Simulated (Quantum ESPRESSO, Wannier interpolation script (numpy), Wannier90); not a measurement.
# FePt: Hall response under strain, part 2 of 2

Aim: follow the Hall conductivities of FePt as the cell is strained.

Quantum ESPRESSO and Wannier90; PBE, plane waves, spinors with spin–orbit coupling; Wannier interpolation.

So far. Step 6 (Sums over the zone): On the meshes from coarse to fine the spin Hall component z:xy at 300 K reads 356, 342 and 343 (hbar/e) S/cm. The last step changes it by under 1 %, so at the Fermi energy the sum has settled for this model. Step 7 (Self-consistent run, Quantum ESPRESSO): The run ends ferromagnetic, in the typed pattern.

## 8. Wannier90

Level of this step: PBE plane-wave DFT on spinors with spin-orbit coupling, PseudoDojo norm-conserving fully relativistic potentials; Wannier functions (Wannier90).

Wannier90 is run for this member, with no localisation steps.

File w.win:

```
num_wann = 36
num_bands = 74
exclude_bands = 1-16
dis_win_max = 63.52
dis_froz_max = 23.67
dis_num_iter = 100
dis_conv_tol = 1e-7
dis_mix_ratio = 0.8
num_iter = 0
conv_tol = 1e-6
conv_window = 4
num_print_cycles = 50
guiding_centres = true
spinors = true
spn_formatted = true
write_u_matrices = true
begin projections
f=0.000000,0.000000,0.000000:s;p;d
f=0.500000,0.500000,0.500000:s;p;d
end projections
begin unit_cell_cart
ang
 2.67061147 0.00000000 0.00000000
 0.00000000 2.67061147 0.00000000
 0.00000000 0.00000000 3.86880000
end unit_cell_cart
begin atoms_frac
Fe 0.00000000 0.00000000 0.00000000
Pt 0.50000000 0.50000000 0.50000000
end atoms_frac
mp_grid = 5 5 4
begin kpoints
 0.0000000000 0.0000000000 0.0000000000
 0.0000000000 0.0000000000 0.2500000000
 0.0000000000 0.0000000000 0.5000000000
 ... (the rest of the uniform mesh)
end kpoints
```

Started as:

```
OMP_NUM_THREADS=1 mpirun -n 4 wannier90.x w > wannier90.out
```

Log:

```text
[excerpt: banners, tables of k-points and intermediate centres left out]
                                    SYSTEM
                                    ------
                              Lattice Vectors (Ang)
                    a_1     2.670611   0.000000   0.000000
                    a_2     0.000000   2.670611   0.000000
                    a_3     0.000000   0.000000   3.868800
                   Unit Cell Volume:      27.59292  (Ang^3)
                        Reciprocal-Space Vectors (Ang^-1)
                    b_1     2.352714   0.000000   0.000000
[...]
 All done: wannier90 exiting
```

Hardware: 4 MPI ranks of Intel Xeon at 2.70GHz, shared host.

Read from the output:

- gauge-invariant spread: 24.89 Å²
- diagonal spread: 0.001198 Å²
- off-diagonal spread: 19.37 Å²
- total spread: 44.26 Å²

Interpolated by postw90 (geninterp) along a path through the zone, the model misses the run's bands near the Fermi energy by 17 meV r.m.s. (135 meV at most).

## 9. Interpolation on dense meshes

The same sums are made on Wannier90's model.

File berry.in:

```
seed = w
model = wannier90
reduce_mesh = true
fermi_energy = 20.66931
temperature = 300
threads = 4
electrons = 18
moments = 0.000 0.000 3.009  -0.000 0.000 0.352
meshes = 30 30 24  60 60 48  90 90 72
outer_window = 10.86 63.52
frozen_window = 10.86 23.67
l_leaves_out = 2 5  # p shells of the metals
broadening = 0.2
plane = -0.5 -0.5 -0.0  1 0 0  0 1 0
plane_points = 61
node_window = 0.2
node_mesh = 14
```

Started as:

```
python berry.py berry.in
```

Log:

```text
Wannier interpolation of Berry-phase quantities

 bands 74, functions 36, k-points 100 (5 5 4), neighbours 6
 states in the outer window: 62 to 73; frozen: 20 to 24
 subspace: Omega_I = 24.8926 A^2 [...]; least singular value of the projections 1.49e-01; [...]; share on the trial orbitals 0.9872
 total spread 44.2598 A^2
   n      centre (A)                     spread (A^2)
   1    0.0000    0.0000    0.0000     1.6484
   2    0.0000    0.0000    0.0000     1.7105
   3    0.0000    0.0000    0.0000     1.6649
   4    0.0000    0.0000    0.0000     1.7532
   5    0.0000    0.0000    0.0000     1.7039
   6    0.0000    0.0000    0.0000     1.7554
[...]
sums are averaged over 16 operations of the point group (8 with time reversal)
 Fermi level of the model for 18 electrons at 300 K: 20.7079 eV (+39 meV from the typed one)
 model ready after 15 s

 anomalous Hall conductivity at the Fermi level (S/cm)
   mesh            T = 0: yz          zx          xy    |  T: yz          zx          xy       seconds   points summed
   30   30   24          0.0         0.0      -864.0  |         0.0         0.0      -879.9      25.3     21600
   60   60   48          0.0         0.0      -853.6  |         0.0         0.0      -902.8      22.8     19600
   90   90   72          0.0         0.0      -943.9  |         0.0         0.0      -913.2      62.1     55000
 mesh 30 30 24: spin Hall z:xy x:yz y:zx     332.7    1086.8     240.6; orbital    1637.0    1363.8    1316.6; Nernst   0.000   0.000  -0.600
 mesh 60 60 48: spin Hall z:xy x:yz y:zx     366.1     997.0     233.8; orbital    1644.7    1351.1    1310.6; Nernst   0.000   0.000  -0.938
 mesh 90 90 72: spin Hall z:xy x:yz y:zx     361.2    1007.7     237.9; orbital    1646.8    1357.6    1312.9; Nernst   0.000   0.000  -0.902
 largest part removed by the averaging on the shifted mesh 30 30 24 (noise of model and mesh): ahc 3, shc 43, ohc 38

 at the Fermi level, T = 300 K: states below 18.000, density of states 1.246 /eV a cell
 anomalous Nernst conductivity yz zx xy (A/(m K)):     0.000     0.000    -0.902
 plasma energies xx yy zz (eV):    6.601    6.601    5.463
 spin moment of the model (muB):    0.000    0.000    3.250
 orbital moment about the atoms (muB):   0.0000   0.0000   0.1372
 spin Hall conductivity ((hbar/e) S/cm); rows current, columns field
   x         0.0        0.0        0.0
             0.0        0.0     1007.7
             0.0     -237.9        0.0
   y         0.0        0.0    -1007.7
             0.0        0.0        0.0
           237.9        0.0        0.0
   z         0.0      361.2        0.0
          -361.2        0.0        0.0
             0.0        0.0        0.0
 orbital (atom-centred) Hall conductivity ((hbar/e) S/cm); rows current, columns field
   x         0.0        0.0        0.0
             0.0        0.0     1357.6
             0.0    -1312.9        0.0
   y         0.0        0.0    -1357.6
             0.0        0.0        0.0
          1312.9        0.0        0.0
   z         0.0     1646.8        0.0
         -1646.8        0.0        0.0
             0.0        0.0        0.0
[...]
curvature map on 61 x 61 points: largest |Omega| x y z (A^2)        0.0        0.0       24.3

 touching points of neighbouring bands within 0.2 eV: 2 found (4 s; the search isn't exhaustive)
    k (fractional)              lower band  E-EF (eV)  Chern number
   0.1621   0.4427   0.0000       17       0.114 line or unresolved
   0.4427   0.1621   0.0000       17       0.114 line or unresolved

 done after 136 s
```

Wall time 2.3 min (4 threads); peak memory 0.45 GiB.

Counting electrons on the dense mesh moves the Fermi energy by +39 meV from the typed one; the mesh and smearing of the self-consistent run and the miss of the model all enter. All sums of the script use the moved value.

The model follows the run's bands within 1.5 eV of the Fermi energy to 17 meV r.m.s. and 135 meV at worst, inside the 50 and 400 meV that were set as limits.

On the meshes from coarse to fine the Hall conductivity along the spin axis at 300 K reads -880, -903 and -913 S/cm. The last step changes it by about 1 %, so at the Fermi energy the sum has settled for this model.

On the meshes from coarse to fine the spin Hall component z:xy at 300 K reads 333, 366 and 361 (hbar/e) S/cm. The last step changes it by about 1 %, so at the Fermi energy the sum has settled for this model.

## 10. The other members

The remaining members follow the same steps, on meshes that follow the cell. Their meshes and the values on the three meshes of the zone sum are listed; a run whose values don't stand shows the reason.

| run | SCF mesh | Wannier mesh | finest sum | net moment (μB) | Hall value where the run is magnetic, else spin Hall, on the three meshes |
| --- | --- | --- | --- | --- | --- |
| axial strain -0.040 | 8×8×6 | 5×5×4 | 90×90×72 | 3.40 | -914, -972, -957 |
| volume strain +0.060 | 8×8×6 | 5×5×4 | 90×90×72 | 3.41 | -818, -799, -783 |
| volume strain -0.030 | 8×8×6 | 5×5×4 | 90×90×72 | 3.31 | -913, -876, -837 |

## 11. Trends

```csv
run,Hall conductivity along the spin axis (S/cm),spin Hall conductivity ((hbar/e) S/cm),"miss along the path near the Fermi energy, r.m.s. (eV)"
unstrained,-842,343,0.0183
axial strain +0.040,-913,361,0.017
axial strain -0.040,-957,360,0.0178
volume strain +0.060,-783,312,0.0173
volume strain -0.030,-837,366,0.0189
```

The runs together. The anomalous Hall conductivity by shift of the Fermi energy, zero at the neutral filling:

| shift of the Fermi energy (eV) | unstrained (S/cm) | axial strain +0.040 (S/cm) | axial strain -0.040 (S/cm) | volume strain +0.060 (S/cm) | volume strain -0.030 (S/cm) |
| --- | --- | --- | --- | --- | --- |
| -1.50 | -1316 | -1302 | -1184 | -2146 | -949 |
| -1.25 | -1594 | -2002 | -1754 | -1216 | -1410 |
| -1.00 | -1582 | -1310 | -2624 | -1472 | -1789 |
| -0.75 | -2091 | -2975 | -898 | -1496 | -2308 |
| -0.50 | -1612 | -1797 | -742 | -1075 | -1996 |
| -0.25 | -1087 | -1347 | -1022 | -870 | -1190 |
| 0.00 | -841 | -913 | -957 | -782 | -837 |
| 0.25 | -610 | -620 | -608 | -587 | -629 |
| 0.50 | 212 | -115 | 46.5 | 78.6 | 253 |
| 0.75 | -58.2 | -36.2 | -256 | -181 | -70.7 |
| 1.00 | 250 | -252 | 1383 | 724 | 65.3 |
| 1.25 | 1087 | 931 | 1055 | 1025 | 1037 |
| 1.50 | 818 | 883 | 307 | 601 | 957 |

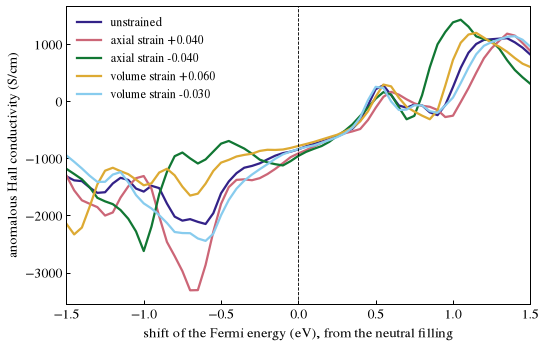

Anomalous Hall conductivity, plotted against shift of the Fermi energy.

## 12. What came out

- Hall conductivity along the spin axis, unstrained: -842 S/cm
- Hall conductivity along the spin axis, axial strain +0.040: -913 S/cm
- Hall conductivity along the spin axis, axial strain -0.040: -957 S/cm
- Hall conductivity along the spin axis, volume strain +0.060: -783 S/cm
- Hall conductivity along the spin axis, volume strain -0.030: -837 S/cm

The Hall conductivity along the spin axis spans 18 % of its largest size. Atoms moved with the cell and were not relaxed. The net moments of the self-consistent runs, an atom, are 1.68 μB (unstrained), 1.65 μB (axial strain +0.040), 1.70 μB (axial strain -0.040), 1.71 μB (volume strain +0.060) and 1.66 μB (volume strain -0.030). The last mesh step of the sums reaches 39 S/cm, and differences under that aren't resolved. Axial strain changes the main axis by the stated share at fixed volume. Only the intrinsic part is computed; wherever there are carriers, scattering adds side-jump and skew parts of either sign. The typed magnetic state was kept.

[Logs and program files are shortened in this print: banners, set-up blocks, solver, clock and traceback lines can be left out without a mark of their own.]

[Logs are printed without paths, hosts, clocks, repeated set-up lines and the standing remarks that a program may print on its own settings, such as how far it seeks lower states.]

[Hosts, paths, dates, database ids (printed as entryN), source tags and the programs' standing remarks are cut or masked in the printed files.]

[Where a cell is said to come from a database of computed structures, the database is the Materials Project.]

[Lattice constants of own cells that a recipe calls measured were typed without a cited source.]

[This study's Quantum ESPRESSO runs used version 7.5.]
